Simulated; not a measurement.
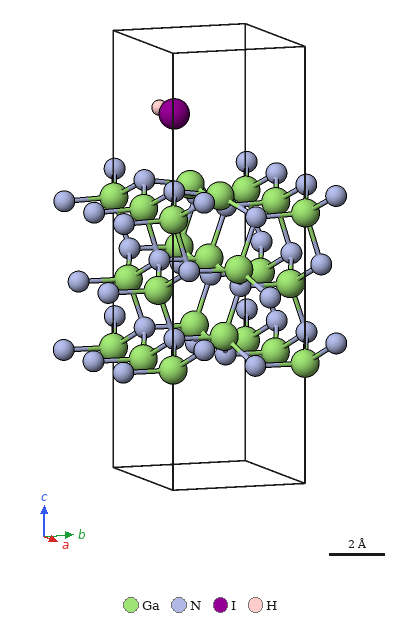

Fig. 1: The starting structure (ball-and-stick view of the cell of the calculation, with the vacuum cut short, seen slightly off an axis; bonded neighbours outside the cell are drawn too). An atom can appear more than once, as a periodic image.

Run report: Ga₁₂HIN₁₂, geometry relaxation (part 1 of 3)

Ga₁₂HIN₁₂ (slab, 26 atoms in the cell), computed with DFT PBE+D3(BJ), scalar-relativistic, plane waves, PAW, no spin polarisation.

The structure derives from an entry of the Crystallography Open Database. The input holds or restrains some coordinates. Forces given for the steps count only the free coordinates. It belongs to a series of runs on one base structure; here: 1 HI a cell, flat, over a top N site.

## The program's output
```
Engine: dft, aarch64-unknown-linux-gnu
Pseudopotentials: kind: paw
Pseudopotential: Ga, paw, valence charge 13, recommended cutoff 420 eV (normal), Ga.paw
Pseudopotential: N, paw, valence charge 5, recommended cutoff 420 eV (normal), N.paw
Pseudopotential: I, paw, valence charge 17, recommended cutoff 420 eV (normal), I.paw
Pseudopotential: H, paw, valence charge 1, recommended cutoff 420 eV (normal), H.paw
Functional definition: PBE
  parameter kappa = 0.804
  parameter beta = 0.06672455060314922
  exchange = pbe_x(kappa = kappa, mu = beta*pi^2/3)
  correlation = pbe_c(beta = beta)
Crystal: 26 atoms, lattice volume = 814.474 Å³
Basis set: ecut = 420 eV, 15937 PW (Γ), exchange–correlation on 90×72×360 points (8 copies of the dense FFT grid, shifted against one another)
Bands: 143, of which v1, the nominal top of the filled ones, is band 117 counted from 1 (116 counted from 0)
Symmetry: 1 space group operations
Space group: P1 (ITA 1), of the structure as read, at distance tolerance 9.3e-5 Å
k-points: 5 of 9 (time reversal used)
Non-local potential: Ga, projectors of the file, l = 0: 2, l = 1: 2, l = 2: 3, l = 3: 1
Non-local potential: N, projectors of the file, l = 0: 2, l = 1: 2, l = 2: 1
Non-local potential: I, projectors of the file, l = 0: 2, l = 1: 2, l = 2: 2, l = 3: 2
Non-local potential: H, projectors of the file, l = 0: 2, l = 1: 1
PAW form: soft (Blöchl's): semilocal exchange-correlation on the pseudo side does not see the compensation charge
PAW one-centre angular grid: Ga, 590 points (default); XC on 64 Gauss nodes
PAW one-centre angular grid: N, 110 points (default); XC on 64 Gauss nodes
PAW one-centre angular grid: I, 590 points (default); XC on 64 Gauss nodes
PAW one-centre angular grid: H, 110 points (default); XC on 64 Gauss nodes
Initial density: superposition of atomic densities (neutral atoms: chi_scale 0, normalization atom), corrected by the library's trained network
Initial wavefunctions: pseudopotential atomic-orbital guess
Functional: x = pbe(κ = 0.804, μ = 0.2195149727645171), c = pbe(β = 0.06672455060314922)
SCF iter   1: F=—  HF=-57540.422060 eV  |F-HF|=—  |Δ(HF+E_count)|=         —  Δρ=2.69e-3  dr2=1.68e-1  ethr=1.77e-3  p=-0.038 e·Å  D=-8.49e-3 V/Å  ΔV_dip=0.21 eV  dr2_dipole=8.80e-3  V_vac-E_F(+/−)=4.76/4.55 eV  ⟨swp⟩=6.4  Hψ=3092  notcnv=0  defer=47
efield: sawtooth ramp at fractional position 0.9980 (placed from the atoms, in the widest stretch of the axis that holds none; the zero of the levels goes with the place), width 0.0400; the density the first Hamiltonian is built on has a dipole p = -0.038 e·Å; the dipole correction subtracts the counter field D = -8.49e-3 V/Å, which shifts the + side's vacuum level by +0.21 eV against the − side's; the planar-averaged density in the ramp window peaks in size at 2.9e-5 e/Å³
preconditioner: auto → Resta (q_TF=auto, 2.216 Å⁻¹)  ε∞=2.6  [insulator: Δε(μ)=0.670 eV  Ē_g=15.188 eV  σ=0.050 eV  W_gap=1.00  n_scr=142 (ndim 8)  ℏωp=19.5 eV  f_vac=0.565  D(μ)=0.00/eV (n_scr^D=0)  ε∞_Penn≈2.6  vacuum switching on, ρ_ref=1.7e-2 e/Å³]
SCF iter   2: F=—  HF=-57540.406950 eV  |F-HF|=—  |Δ(HF+E_count)|=   1.51e-2  Δρ=1.88e-3  dr2=4.00e-2  ethr=7.19e-5  p=-0.102 e·Å  D=-2.28e-2 V/Å  ΔV_dip=0.56 eV  dr2_dipole=6.70e-3  V_vac-E_F(+/−)=5.07/4.52 eV  ⟨swp⟩=2.2  Hψ=1034  notcnv=0  defer=104
SCF iter   3: F=—  HF=-57540.402743 eV  |F-HF|=—  |Δ(HF+E_count)|=   4.21e-3  Δρ=6.93e-4  dr2=4.71e-3  ethr=1.71e-5  p=-0.068 e·Å  D=-1.51e-2 V/Å  ΔV_dip=0.37 eV  dr2_dipole=5.00e-4  V_vac-E_F(+/−)=5.02/4.65 eV  ⟨swp⟩=2.0  Hψ=1099  notcnv=0  defer=104
SCF iter   4: F=—  HF=-57540.403264 eV  |F-HF|=—  |Δ(HF+E_count)|=   5.21e-4  Δρ=3.28e-4  dr2=1.06e-3  ethr=2.01e-6  p=-0.079 e·Å  D=-1.76e-2 V/Å  ΔV_dip=0.43 eV  dr2_dipole=1.77e-4  V_vac-E_F(+/−)=5.05/4.62 eV  ⟨swp⟩=2.0  Hψ=870  notcnv=0  defer=104
SCF iter   5: F=—  HF=-57540.403537 eV  |F-HF|=—  |Δ(HF+E_count)|=   2.73e-4  Δρ=1.37e-4  dr2=1.78e-4  ethr=4.55e-7  p=-0.072 e·Å  D=-1.61e-2 V/Å  ΔV_dip=0.39 eV  dr2_dipole=3.34e-6  V_vac-E_F(+/−)=5.04/4.65 eV  ⟨swp⟩=2.0  Hψ=855  notcnv=0  defer=104
SCF iter   6: F=-57540.403556 eV  HF=-57540.403562 eV  |F-HF|=5.83e-6  |Δ(HF+E_count)|=   2.48e-5  Δρ=5.68e-5  dr2=2.60e-5  ethr=1.71e-8  p=-0.072 e·Å  D=-1.61e-2 V/Å  ΔV_dip=0.39 eV  dr2_dipole=3.98e-7  V_vac-E_F(+/−)=5.04/4.65 eV  ⟨swp⟩=15.6  Hψ=4551  notcnv=0
SCF 1 converged in 6 iterations: F = -57540.403556 eV  dr2 = 2.60e-5
  greatest PAW one-centre occupation: 0.999 electrons in one spin orbital (limit 2), on the I atom at site 24 (counted from 0), in its partial waves of l = 2
relax step   1: F+E_penalty+E_count = -57540.40355604 eV  Δ(F+E_penalty+E_count) = +0.000e0 eV  max|allowed force component| = 1.459e0 eV/Å  Δτ_max = 0.0000 Å  (6 SCF iters, dr2 threshold 4.00e-5 eV, accepted)
Initial density: handed on by an earlier stage of this run
Initial wavefunctions: those handed on with the density
iter 1 solved again at ethr=3.39e-5 eV; its pass at ethr=3.10e-3 eV (dr2=7.93e-2 eV) is discarded
SCF iter   1: F=—  HF=-57540.692809 eV  |F-HF|=—  |Δ(HF+E_count)|=         —  Δρ=3.60e-3  dr2=8.03e-2  ethr=3.39e-5  p=-0.072 e·Å  D=-1.61e-2 V/Å  ΔV_dip=0.39 eV  dr2_dipole=4.01e-4  V_vac-E_F(+/−)=5.12/4.73 eV  ⟨swp⟩=2.0  Hψ=2455  notcnv=0  defer=91
efield: sawtooth ramp at fractional position 0.9980 (handed on by an earlier solve), width 0.0400; the density the first Hamiltonian is built on has a dipole p = -0.072 e·Å; the dipole correction subtracts the counter field D = -1.61e-2 V/Å, which shifts the + side's vacuum level by +0.39 eV against the − side's; the planar-averaged density in the ramp window peaks in size at 8.5e-6 e/Å³
preconditioner: auto → Resta (q_TF=auto, 2.216 Å⁻¹)  ε∞=2.6  [insulator: Δε(μ)=0.717 eV  Ē_g=15.299 eV  σ=0.050 eV  W_gap=1.00  n_scr=142 (ndim 8)  ℏωp=19.5 eV  f_vac=0.566  D(μ)=0.00/eV (n_scr^D=0)  ε∞_Penn≈2.6  vacuum switching on, ρ_ref=1.7e-2 e/Å³]
SCF iter   2: F=—  HF=-57540.675699 eV  |F-HF|=—  |Δ(HF+E_count)|=   1.71e-2  Δρ=1.71e-3  dr2=1.61e-2  ethr=3.39e-5  p=-0.076 e·Å  D=-1.70e-2 V/Å  ΔV_dip=0.42 eV  dr2_dipole=4.27e-4  V_vac-E_F(+/−)=5.11/4.70 eV  ⟨swp⟩=2.4  Hψ=1214  notcnv=0  defer=91
SCF iter   3: F=—  HF=-57540.674525 eV  |F-HF|=—  |Δ(HF+E_count)|=   1.17e-3  Δρ=8.24e-4  dr2=6.17e-3  ethr=6.88e-6  p=-0.060 e·Å  D=-1.34e-2 V/Å  ΔV_dip=0.33 eV  dr2_dipole=7.34e-4  V_vac-E_F(+/−)=5.05/4.72 eV  ⟨swp⟩=2.0  Hψ=1202  notcnv=0  defer=93
SCF iter   4: F=—  HF=-57540.673987 eV  |F-HF|=—  |Δ(HF+E_count)|=   5.37e-4  Δρ=2.79e-4  dr2=7.72e-4  ethr=2.64e-6  p=-0.075 e·Å  D=-1.66e-2 V/Å  ΔV_dip=0.41 eV  dr2_dipole=1.35e-4  V_vac-E_F(+/−)=5.11/4.70 eV  ⟨swp⟩=2.0  Hψ=1123  notcnv=0  defer=93
SCF iter   5: F=—  HF=-57540.673996 eV  |F-HF|=—  |Δ(HF+E_count)|=   8.83e-6  Δρ=1.19e-4  dr2=1.30e-4  ethr=3.30e-7  p=-0.070 e·Å  D=-1.55e-2 V/Å  ΔV_dip=0.38 eV  dr2_dipole=4.43e-6  V_vac-E_F(+/−)=5.09/4.71 eV  ⟨swp⟩=2.0  Hψ=1346  notcnv=0  defer=105
SCF iter   6: F=-57540.673986 eV  HF=-57540.673998 eV  |F-HF|=1.26e-5  |Δ(HF+E_count)|=   2.35e-6  Δρ=5.45e-5  dr2=2.70e-5  ethr=4.27e-8  p=-0.071 e·Å  D=-1.57e-2 V/Å  ΔV_dip=0.39 eV  dr2_dipole=2.54e-7  V_vac-E_F(+/−)=5.09/4.71 eV  ⟨swp⟩=14.8  Hψ=4110  notcnv=0
SCF 2 converged in 6 iterations: F = -57540.673986 eV  dr2 = 2.70e-5
relax step   2: F+E_penalty+E_count = -57540.67398575 eV  Δ(F+E_penalty+E_count) = -2.704e-1 eV  max|allowed force component| = 6.422e-1 eV/Å  Δτ_max = 0.1911 Å  (6 SCF iters, dr2 threshold 1.00e-4 eV, accepted)
[... from here on the SCF iterations and repeated set-up lines of each step are left out, up to the last step ...]
SCF 3 converged in 5 iterations: F = -57540.752314 eV  dr2 = 1.13e-5
relax step   3: F+E_penalty+E_count = -57540.75231372 eV  Δ(F+E_penalty+E_count) = -7.833e-2 eV  max|allowed force component| = 2.997e-1 eV/Å  Δτ_max = 0.1912 Å  (5 SCF iters, dr2 threshold 2.58e-5 eV, accepted)
SCF 4 converged in 6 iterations: F = -57540.803526 eV  dr2 = 1.23e-5
relax step   4: F+E_penalty+E_count = -57540.80352594 eV  Δ(F+E_penalty+E_count) = -5.121e-2 eV  max|allowed force component| = 1.141e-1 eV/Å  Δτ_max = 0.2000 Å  (6 SCF iters, dr2 threshold 1.74e-5 eV, accepted)
SCF 5 converged in 7 iterations: F = -57540.803090 eV  dr2 = 7.82e-7
relax step   5: F+E_penalty+E_count = -57540.80308967 eV  Δ(F+E_penalty+E_count) = +4.363e-4 eV  max|allowed force component| = 6.964e-1 eV/Å  Δτ_max = 0.1956 Å  (7 SCF iters, dr2 threshold 1.89e-6 eV, rejected (line search))
SCF 6 converged in 8 iterations: F = -57540.816059 eV  dr2 = 2.76e-8
relax step   6: F+E_penalty+E_count = -57540.81605941 eV  Δ(F+E_penalty+E_count) = -1.253e-2 eV  max|allowed force component| = 1.360e-1 eV/Å  Δτ_max = 0.0978 Å  (8 SCF iters, accepted)
SCF 7 converged in 7 iterations: F = -57540.827790 eV  dr2 = 2.50e-7
relax step   7: F+E_penalty+E_count = -57540.82778970 eV  Δ(F+E_penalty+E_count) = -1.173e-2 eV  max|allowed force component| = 1.734e-1 eV/Å  Δτ_max = 0.1000 Å  (7 SCF iters, dr2 threshold 2.68e-6 eV, accepted)
SCF 8 converged in 5 iterations: F = -57540.844231 eV  dr2 = 2.88e-5
relax step   8: F+E_penalty+E_count = -57540.84423144 eV  Δ(F+E_penalty+E_count) = -1.644e-2 eV  max|allowed force component| = 3.240e-1 eV/Å  Δτ_max = 0.1457 Å  (5 SCF iters, dr2 threshold 3.01e-5 eV, accepted)
SCF 9 converged in 5 iterations: F = -57540.860900 eV  dr2 = 2.92e-5
relax step   9: F+E_penalty+E_count = -57540.86090024 eV  Δ(F+E_penalty+E_count) = -1.667e-2 eV  max|allowed force component| = 1.837e-1 eV/Å  Δτ_max = 0.1438 Å  (5 SCF iters, dr2 threshold 1.00e-4 eV, accepted)
SCF 10 converged in 7 iterations: F = -57540.883374 eV  dr2 = 1.44e-6
relax step  10: F+E_penalty+E_count = -57540.88337413 eV  Δ(F+E_penalty+E_count) = -2.247e-2 eV  max|allowed force component| = 1.626e-1 eV/Å  Δτ_max = 0.1989 Å  (7 SCF iters, dr2 threshold 1.08e-5 eV, accepted)
SCF 11 converged in 7 iterations: F = -57540.906536 eV  dr2 = 1.12e-6
relax step  11: F+E_penalty+E_count = -57540.90653628 eV  Δ(F+E_penalty+E_count) = -2.316e-2 eV  max|allowed force component| = 1.342e-1 eV/Å  Δτ_max = 0.1966 Å  (7 SCF iters, dr2 threshold 8.50e-6 eV, accepted)
SCF 12 converged in 6 iterations: F = -57540.933881 eV  dr2 = 1.03e-5
relax step  12: F+E_penalty+E_count = -57540.93388071 eV  Δ(F+E_penalty+E_count) = -2.734e-2 eV  max|allowed force component| = 1.127e-1 eV/Å  Δτ_max = 0.1973 Å  (6 SCF iters, dr2 threshold 1.23e-5 eV, accepted)
SCF 13 converged in 6 iterations: F = -57540.966685 eV  dr2 = 4.78e-6
relax step  13: F+E_penalty+E_count = -57540.96668487 eV  Δ(F+E_penalty+E_count) = -3.280e-2 eV  max|allowed force component| = 8.842e-2 eV/Å  Δτ_max = 0.1963 Å  (6 SCF iters, dr2 threshold 8.64e-6 eV, accepted)
SCF 14 converged in 7 iterations: F = -57541.004528 eV  dr2 = 1.06e-6
relax step  14: F+E_penalty+E_count = -57541.00452783 eV  Δ(F+E_penalty+E_count) = -3.784e-2 eV  max|allowed force component| = 1.124e-1 eV/Å  Δτ_max = 0.1954 Å  (7 SCF iters, dr2 threshold 4.82e-6 eV, accepted)
SCF 15 converged in 6 iterations: F = -57541.045221 eV  dr2 = 3.29e-6
relax step  15: F+E_penalty+E_count = -57541.04522086 eV  Δ(F+E_penalty+E_count) = -4.069e-2 eV  max|allowed force component| = 1.786e-1 eV/Å  Δτ_max = 0.1923 Å  (6 SCF iters, dr2 threshold 7.78e-6 eV, accepted)
SCF 16 converged in 5 iterations: F = -57541.088164 eV  dr2 = 2.13e-5
relax step  16: F+E_penalty+E_count = -57541.08816442 eV  Δ(F+E_penalty+E_count) = -4.294e-2 eV  max|allowed force component| = 2.399e-1 eV/Å  Δτ_max = 0.1922 Å  (5 SCF iters, dr2 threshold 3.19e-5 eV, accepted)
SCF 17 converged in 5 iterations: F = -57541.135795 eV  dr2 = 1.56e-5
relax step  17: F+E_penalty+E_count = -57541.13579457 eV  Δ(F+E_penalty+E_count) = -4.763e-2 eV  max|allowed force component| = 3.017e-1 eV/Å  Δτ_max = 0.1950 Å  (5 SCF iters, dr2 threshold 5.76e-5 eV, accepted)
SCF 18 converged in 5 iterations: F = -57541.192552 eV  dr2 = 1.54e-5
relax step  18: F+E_penalty+E_count = -57541.19255197 eV  Δ(F+E_penalty+E_count) = -5.676e-2 eV  max|allowed force component| = 4.020e-1 eV/Å  Δτ_max = 0.1949 Å  (5 SCF iters, dr2 threshold 9.10e-5 eV, accepted)
SCF 19 converged in 5 iterations: F = -57541.266517 eV  dr2 = 2.95e-5
relax step  19: F+E_penalty+E_count = -57541.26651740 eV  Δ(F+E_penalty+E_count) = -7.397e-2 eV  max|allowed force component| = 5.713e-1 eV/Å  Δτ_max = 0.1962 Å  (5 SCF iters, dr2 threshold 1.00e-4 eV, accepted)
SCF 20 converged in 5 iterations: F = -57541.369972 eV  dr2 = 3.83e-5
relax step  20: F+E_penalty+E_count = -57541.36997224 eV  Δ(F+E_penalty+E_count) = -1.035e-1 eV  max|allowed force component| = 8.423e-1 eV/Å  Δτ_max = 0.1961 Å  (5 SCF iters, dr2 threshold 1.00e-4 eV, accepted)
SCF 21 converged in 5 iterations: F = -57541.525993 eV  dr2 = 4.54e-5
relax step  21: F+E_penalty+E_count = -57541.52599296 eV  Δ(F+E_penalty+E_count) = -1.560e-1 eV  max|allowed force component| = 1.262e0 eV/Å  Δτ_max = 0.1958 Å  (5 SCF iters, dr2 threshold 1.00e-4 eV, accepted)
SCF 22 converged in 5 iterations: F = -57541.775426 eV  dr2 = 5.99e-5
relax step  22: F+E_penalty+E_count = -57541.77542625 eV  Δ(F+E_penalty+E_count) = -2.494e-1 eV  max|allowed force component| = 1.868e0 eV/Å  Δτ_max = 0.1962 Å  (5 SCF iters, dr2 threshold 1.00e-4 eV, accepted)
SCF 23 converged in 5 iterations: F = -57542.170147 eV  dr2 = 5.74e-5
relax step  23: F+E_penalty+E_count = -57542.17014738 eV  Δ(F+E_penalty+E_count) = -3.947e-1 eV  max|allowed force component| = 2.600e0 eV/Å  Δτ_max = 0.1950 Å  (5 SCF iters, dr2 threshold 1.00e-4 eV, accepted)
SCF 24 converged in 5 iterations: F = -57542.726838 eV  dr2 = 4.67e-5
relax step  24: F+E_penalty+E_count = -57542.72683819 eV  Δ(F+E_penalty+E_count) = -5.567e-1 eV  max|allowed force component| = 3.125e0 eV/Å  Δτ_max = 0.1946 Å  (5 SCF iters, dr2 threshold 1.00e-4 eV, accepted)
SCF 25 converged in 5 iterations: F = -57543.260454 eV  dr2 = 5.08e-5
relax step  25: F+E_penalty+E_count = -57543.26045437 eV  Δ(F+E_penalty+E_count) = -5.336e-1 eV  max|allowed force component| = 2.816e0 eV/Å  Δτ_max = 0.1946 Å  (5 SCF iters, dr2 threshold 1.00e-4 eV, accepted)
SCF 26 converged in 6 iterations: F = -57542.987586 eV  dr2 = 1.94e-5
relax step  26: F+E_penalty+E_count = -57542.98758619 eV  Δ(F+E_penalty+E_count) = +2.729e-1 eV  max|allowed force component| = 9.691e0 eV/Å  Δτ_max = 0.1948 Å  (6 SCF iters, dr2 threshold 1.00e-4 eV, rejected (line search))
SCF 27 converged in 9 iterations: F = -57543.521694 eV  dr2 = 3.78e-8
relax step  27: F+E_penalty+E_count = -57543.52169435 eV  Δ(F+E_penalty+E_count) = -2.612e-1 eV  max|allowed force component| = 1.522e0 eV/Å  Δτ_max = 0.0946 Å  (9 SCF iters, accepted)
SCF 28 converged in 4 iterations: F = -57543.659064 eV  dr2 = 5.91e-5
relax step  28: F+E_penalty+E_count = -57543.65906418 eV  Δ(F+E_penalty+E_count) = -1.374e-1 eV  max|allowed force component| = 6.240e-1 eV/Å  Δτ_max = 0.0959 Å  (4 SCF iters, dr2 threshold 1.00e-4 eV, accepted)
SCF 29 converged in 5 iterations: F = -57543.764368 eV  dr2 = 3.18e-5
relax step  29: F+E_penalty+E_count = -57543.76436754 eV  Δ(F+E_penalty+E_count) = -1.053e-1 eV  max|allowed force component| = 3.380e-1 eV/Å  Δτ_max = 0.1490 Å  (5 SCF iters, dr2 threshold 6.55e-5 eV, accepted)
SCF 30 converged in 5 iterations: F = -57543.836505 eV  dr2 = 1.41e-5
relax step  30: F+E_penalty+E_count = -57543.83650511 eV  Δ(F+E_penalty+E_count) = -7.214e-2 eV  max|allowed force component| = 2.443e-1 eV/Å  Δτ_max = 0.1967 Å  (5 SCF iters, dr2 threshold 1.92e-5 eV, accepted)
SCF 31 converged in 6 iterations: F = -57543.872106 eV  dr2 = 2.70e-6
relax step  31: F+E_penalty+E_count = -57543.87210613 eV  Δ(F+E_penalty+E_count) = -3.560e-2 eV  max|allowed force component| = 2.053e-1 eV/Å  Δτ_max = 0.1952 Å  (6 SCF iters, dr2 threshold 1.75e-5 eV, accepted)
SCF 32 converged in 5 iterations: F = -57543.896128 eV  dr2 = 1.18e-5
relax step  32: F+E_penalty+E_count = -57543.89612845 eV  Δ(F+E_penalty+E_count) = -2.402e-2 eV  max|allowed force component| = 8.537e-2 eV/Å  Δτ_max = 0.2000 Å  (5 SCF iters, dr2 threshold 2.20e-5 eV, accepted)
SCF 33 converged in 8 iterations: F = -57543.911049 eV  dr2 = 6.49e-8
relax step  33: F+E_penalty+E_count = -57543.91104886 eV  Δ(F+E_penalty+E_count) = -1.492e-2 eV  max|allowed force component| = 1.121e-1 eV/Å  Δτ_max = 0.2000 Å  (8 SCF iters, accepted)
SCF 34 converged in 7 iterations: F = -57543.917365 eV  dr2 = 2.93e-7
relax step  34: F+E_penalty+E_count = -57543.91736483 eV  Δ(F+E_penalty+E_count) = -6.316e-3 eV  max|allowed force component| = 8.076e-2 eV/Å  Δτ_max = 0.1949 Å  (7 SCF iters, dr2 threshold 2.17e-6 eV, accepted)
SCF 35 converged in 5 iterations: F = -57543.918808 eV  dr2 = 1.96e-6
```

The PBE+D3(BJ) relaxation behind this (26 atoms in its input) took 25 min (wall time) on 4 threads of Arm Neoverse N1, with a peak memory of 2.7 GiB. The command was `dft run input.yaml --threads 4 --pin off --max-ram 10240MiB --backend cpu --events-out ev --progress --plain --runs-dir out`. The host was shared, and the program was a development build.
